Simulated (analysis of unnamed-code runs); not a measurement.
# Gap states of P_Se in a monolayer of ReSe₂

P on a Se site (P_Se) in a single layer of ReSe₂, cut from the P1̄ crystal, in a cell of 48 atoms before the defect (PBE). Dots mark filled levels, one electron each.

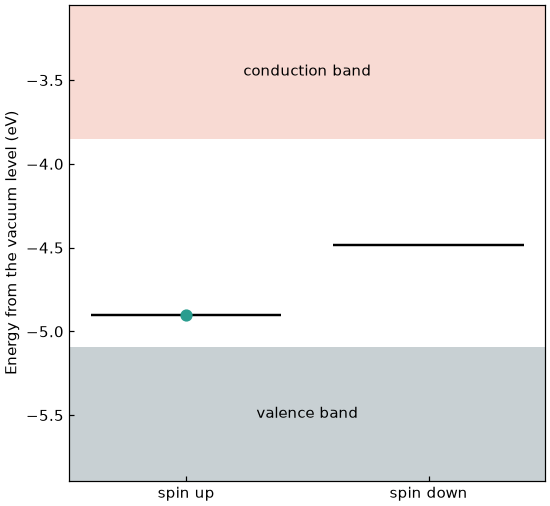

The host's gap runs from 5.09 to 3.85 eV below the vacuum, so it is 1.24 eV wide. Gaps by PBE fall short of measured ones as a rule, and spin–orbit coupling, left out here, shifts the band edges too. More than 0.15 eV from its edges the defect has one filled level, 0.19 eV (spin up) above the valence edge, and one empty one, 0.61 eV (spin down) above the valence edge. With a total moment of 1 μB the two spins have different levels. The neutral defect costs 0.25 eV under Re-rich and 0.84 eV under Se-rich conditions, with P taken from the pure element. The layer was cut from the bulk crystal; whether it can stand alone isn't tested. These are one-particle levels of the neutral defect at the zone centre; they show where charge could go, not at which Fermi level the charge changes.

Unless a measurement is named, the values are calculated.

Measured cost of this study's runs, whether or not they are used above (cutoff 420 eV), all on 1 × NVIDIA GB200 (shared by up to 2 runs) with 32 threads of Arm Neoverse V2, shared host:

| run | level | formula | atoms | k-mesh | runs | wall time |
| --- | --- | --- | --- | --- | --- | --- |
| cell relaxation | PBE | ReSe2 | 12 | 6×6×1 | 1 | 21 s |
| SCF | PBE | ReSe2 | 48 | 1×1×1 | 1 | 2.8 s |
| relaxation of atoms | PBE | ReSe2 | 48 | 1×1×1 | 1 | 5.4 s |
| SCF and bands | PBE | ReSe2 | 12 | 2×2×1 | 1 | 8.6 s |
| relaxation of atoms | PBE, spin-polarised | Re16PSe31 | 48 | 1×1×1 | 2 | 14 to 15 s each |
| SCF and DOS | PBE, spin-polarised | Re16PSe31 | 48 | 1×1×1 | 1 | 8.9 s |
| SCF | PBE, spin-polarised | Re16PSe31 | 48 | 1×1×1 | 1 | 14 s |
